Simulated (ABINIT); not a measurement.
# PbI2 (P-3m1): G0W0 with ABINIT, start to end, part 3 of 3

Aim: the G0W0 gap of PbI2 (P-3m1) on PBE, step by step.

ABINIT 10.8.3; PBE and many-body steps on it, plane waves. Known limits of the many-body steps: not at the basis limit; no spin-orbit coupling; coarse k mesh.

So far. Step 4 (Empty states on the mesh, 3×3×2 mesh, 352 bands): On this mesh the gap is 2.234 eV. Step 5 (Screening, 3×3×2 mesh, 320 bands, screening to 163.3 eV): Local fields lower ε∞ by 19 %. On a Γ-centred mesh this coarse the value itself is usually too large, while a short band sum pulls it down.

### Step 6. Self-energy, 3×3×2 mesh, 320 bands, screening to 163.3 eV

The self-energy is evaluated for the states that the input lists, and the levels follow from it, in one-shot runs by the linearised quasiparticle equation.

This step: G0W0 on PBE, plane waves, norm-conserving pseudopotentials.

Input file run.abi:

```
acell 3*1.0 Angstrom
rprim 
  4.554999999978 0.000000000005 0.000000000000
  -2.277499999993 3.944745714217 0.000000000000
  0.000000000000 0.000000000000 6.977000000000
ntypat 2
znucl 82 53
natom 3
typat 1 2 2
xred 
  0.000000000000 0.000000000000 0.000000000000
  0.333333333333 0.666666666667 0.265000000000
  0.666666666667 0.333333333333 0.735000000000
pp_dirpath "pseudos"
pseudos "Pb.upf, I.upf"
ecut 34
ngkpt 3 3 2
nshiftk 1
shiftk 0 0 0
kptopt 1
chksymbreak 0
istwfk *1
occopt 1
irdwfk 1
optdriver 4
nband 320
gwcalctyp 0
ecutsigx 34
symsigma 1
nkptgw 2
kptgw 
  0.0000000000 0.0000000000 0.5000000000
  0.0000000000 0.0000000000 0.0000000000
bdgw 
  34 39
  34 39
ecuteps 6
irdscr 1
ppmodel 1
indata_prefix "in"
outdata_prefix "out"
tmpdata_prefix "tmp"
```

Command:

```sh
> OMP_NUM_THREADS=1 mpirun -n 4 abinit run.abi > log
```

Numbers of over 12 decimals in the logs are rounded to 6 here.

The program printed:

```text
.Version 10.8.3 of ABINIT. v10.8.2 released Aug 2026.

 Symmetries : space group P-3 m 1 (#164); Bravais hP (primitive hexag.)
[... echo of the input left out ...]
== DATASET  1 ==================================================================
-   mpi_nproc: 4, omp_nthreads: 1 (-1 if OMP is not activated)

--- !DatasetInfo
iteration_state: {dtset: 1, }
dimensions: {natom: 3, nkpt: 6, mband: 320, nsppol: 1, nspinor: 1, nspden: 1, mpw: 8051, }
cutoff_energies: {ecut:  34.0, pawecutdg:  -1.0, }
electrons: {nelect:   7.20000000E+01, charge:   0.00000000E+00, occopt:   1.00000000E+00, tsmear:   1.00000000E-02, }

 SIGMA: Calculation of the GW corrections

 Based on a program developped by R.W. Godby, V. Olevano, G. Onida, and L. Reining.
 Incorporated in ABINIT by V. Olevano, G.-M. Rignanese, and M. Torrent.
.Using double precision arithmetic ; gwpc =  8

[... cell and pseudopotentials left out ...]
--------------------------------------------------------------------------------

 ==== K-mesh for the wavefunctions ====
 Number of points in the irreducible wedge :     6
[... list of points left out ...]
 Together with 12 symmetry operations and time-reversal symmetry
 yields    18 points in the full Brillouin Zone.

 ==== Q-mesh for screening function ====
 Number of points in the irreducible wedge :     6
[... list of points left out ...]
 Together with 12 symmetry operations and time-reversal symmetry
 yields    18 points in the full Brillouin Zone.

 vcoul_init : cutoff-mode = AUXILIARY_FUNCTION
 q-points for optical limit:   1
     1)      0.000010    0.000020    0.000030
 setmesh: FFT mesh size selected  =    40x   40x   72
          total number of points  =       115200

 Number of electrons calculated from density =   72.0000; Expected =   72.0000
 average of density, n =  0.085106
 r_s =    1.4103
 omega_plasma =   28.1407 [eV]

 === KS Band Gaps ===
  >>>> For spin  1
   Minimum direct gap =   2.2338 [eV], located at k-point      :   0.0000  0.0000  0.5000
   Fundamental gap    =   2.2338 [eV], Top of valence bands at :   0.0000  0.0000  0.5000
                                       Bottom of conduction at :   0.0000  0.0000  0.5000
 SIGMA fundamental parameters:
 PLASMON POLE MODEL  1
 number of plane-waves for SigmaX                 8051
 number of plane-waves for SigmaC and W            591
 number of plane-waves for wavefunctions          8051
 number of bands                                   320
 number of independent spin polarizations            1
 number of spinorial components                      1
 number of k-points in IBZ                           6
 number of q-points in IBZ                           6
 number of symmetry operations                      12
 number of k-points in BZ                           18
 number of q-points in BZ                           18
 number of frequencies for dSigma/dE                 9
 frequency step for dSigma/dE [eV]                0.25
 number of omega for Sigma on real axis              0
 max omega for Sigma on real axis  [eV]           0.00
 zcut for avoiding poles [eV]                     0.10

 EPSILON^-1 parameters (SCR file):
 dimension of the eps^-1 matrix on file            591
 dimension of the eps^-1 matrix used               591
 number of plane-waves for wavefunctions          8051
 number of bands                                   320
 number of q-points in IBZ                           6
 number of frequencies                               2
 number of real frequencies                          1
 number of imag frequencies                          1

 matrix elements of self-energy operator (all in [eV])

 Perturbative Calculation

--- !SelfEnergy_ee
iteration_state: {dtset: 1, }
kpoint     : [   0.000,    0.000,    0.500, ]
spin       : 1
KS_gap     :    2.234
QP_gap     :    3.105
Delta_QP_KS:    0.871
data: !SigmaeeData |
     Band     E0 <VxcDFT>   SigX SigC(E0)      Z dSigC/dE  Sig(E)    E-E0       E
       34   3.214 -13.619 -16.284   1.640   0.797  -0.255 -14.436  -0.817   2.397
       35   3.214 -13.619 -16.284   1.640   0.797  -0.255 -14.436  -0.817   2.397
       36   3.966 -13.941 -15.803   1.059   0.803  -0.246 -14.586  -0.645   3.321
       37   6.200  -9.978  -6.277  -3.426   0.824  -0.214  -9.751   0.227   6.426
       38   7.163 -10.948  -7.106  -3.430   0.818  -0.223 -10.612   0.336   7.499
       39   7.163 -10.948  -7.106  -3.430   0.818  -0.223 -10.612   0.336   7.499

--- !SelfEnergy_ee
iteration_state: {dtset: 1, }
kpoint     : [   0.000,    0.000,    0.000, ]
spin       : 1
KS_gap     :    3.192
QP_gap     :    4.199
Delta_QP_KS:    1.007
data: !SigmaeeData |
     Band     E0 <VxcDFT>   SigX SigC(E0)      Z dSigC/dE  Sig(E)    E-E0       E
       34   3.037 -13.446 -16.192   1.692   0.796  -0.257 -14.285  -0.839   2.198
       35   3.037 -13.446 -16.192   1.692   0.796  -0.257 -14.285  -0.839   2.198
       36   3.253 -13.539 -16.051   1.557   0.796  -0.256 -14.299  -0.760   2.493
       37   6.445 -10.167  -6.467  -3.400   0.821  -0.218  -9.921   0.247   6.692
       38   7.346 -11.220  -7.300  -3.480   0.816  -0.226 -10.861   0.359   7.706
       39   7.346 -11.220  -7.300  -3.480   0.816  -0.226 -10.861   0.359   7.706

== END DATASET(S) ==============================================================
================================================================================

 -outvars: echo values of variables after computation  --------
           etotal      0.0000000000E+00
            nband         320
             nkpt           6
          spgroup         164
 [... the other variables as echoed above ...]

 Calculation completed.
```

The job ended after 98 s (4 MPI ranks of Arm Neoverse V1, shared host; peak memory 2.2 GiB).

Numbers from this step:

- G0W0 gap on the points computed: 3.105 eV
- starting gap on the mesh: 2.234 eV
- k of the valence top: 0, 0, 0.5
- k of the conduction bottom: 0, 0, 0.5
- Z at the valence top: 0.803
- Z at the conduction bottom: 0.824
- least direct G0W0 gap on the computed points: 3.105 eV

The gap on the mesh goes from 2.23 eV to 3.10 eV, a correction of +0.87 eV.

Limits: finite bands, cutoff and mesh; no spin-orbit coupling; coarse k mesh. v1 is the top filled band, c1 the lowest empty one. Levels before and after the correction, in eV, zero at the valence-band top of each column:

```csv
,conduction bottom,valence top
Kohn-Sham,2.23,0.00
G0W0,3.10,0.00
```

```csv
,level,energy (eV)
Kohn-Sham,(0 0 0.5) v3-v2,-0.752
Kohn-Sham,(0 0 0.5) v1,0.000
Kohn-Sham,(0 0 0.5) c1,2.234
Kohn-Sham,(0 0 0.5) c2-c3,3.197
G0W0,(0 0 0.5) v3-v2,-0.924
G0W0,(0 0 0.5) v1,0.000
G0W0,(0 0 0.5) c1,3.105
G0W0,(0 0 0.5) c2-c3,4.178
```

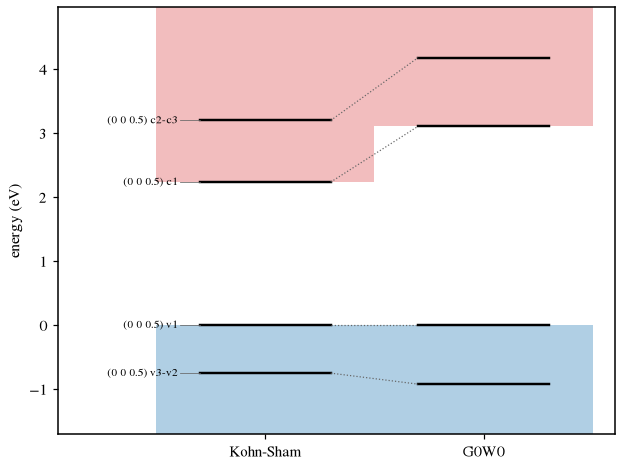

Levels before and after the correction. Shaded: valence and conduction bands.

### Step 7. Where the time went

Times are wall times on 4 MPI ranks of Arm Neoverse V1, shared host, good to a factor of about two.

```csv
step,time,share,memory (GiB)
ground state,51 s,6 %,0.43
bands along the symmetry lines,73 s,8 %,0.51
empty states on the mesh,6.2 min,42 %,0.6
screening,5 min,34 %,2.2
self-energy,98 s,11 %,2.2
```

### Step 8. Summary of results

| Item | Value |
| --- | --- |
| PBE gap | 2.23 eV, direct |
| G0W0 gap on the mesh | 3.10 eV |
| GW settings | 3×3×2 mesh, 320 bands, screening to 163.3 eV, Godby-Needs plasmon pole |
| known limits | not at the basis limit; no spin-orbit coupling; coarse k mesh |

What this shows: G0W0 moves the gap on the mesh from 2.23 eV to 3.10 eV (+0.87 eV), with Z of 0.80 and 0.82 at the edges. Local fields lower the RPA ε∞ on this mesh from 7.56 to 6.09; a Γ-centred mesh this coarse tends to raise both, most where the direct gap is narrow, while a short band sum lowers them. Only 2 of the mesh's irreducible points were corrected, so a valley elsewhere could overtake. Bands and cutoff are finite, so the gap is not at the basis limit. The miss can reach some tenths of an eV and take either sign; the mesh is an error of its own. In the G0W0 run levels were corrected at 2 k points alone, so a gap called «on the mesh» is the least over those, and an edge elsewhere would be missed. The 3×3×2 mesh is coarse for this cell, which bears on the long-range parts of exchange and screening. Where an edge is built on 6p states of lead, bismuth or thallium, scalar-relativistic gaps usually stand too wide, by a few tenths to over one eV. The many-body steps are scalar-relativistic: spin-orbit coupling is not in them.

[Paths, hosts, dates, memory and timing lines, banners, echoed tables and standing remarks are left out of the program output.]

[Logs are printed without paths, hosts, clocks, repeated set-up lines and the standing remarks that a program may print on its own settings, such as how far it seeks lower states.]

[Runs of the session that timed out or met a known fault of the program may be left out.]

[Hosts, paths, dates, database ids (printed as entryN), source tags and the programs' standing remarks are cut or masked in the printed files.]

[G0W0 gaps are taken among the corrected bands and points alone; a level outside them can change the order at an edge.]

[Where the unnamed code stands beside ABINIT at settings called matched, ABINIT's density can come from a denser mesh and the files from another edition; pairs whose starting gaps differed by over 0.03 eV were left out, so agreement reads better than it is.]
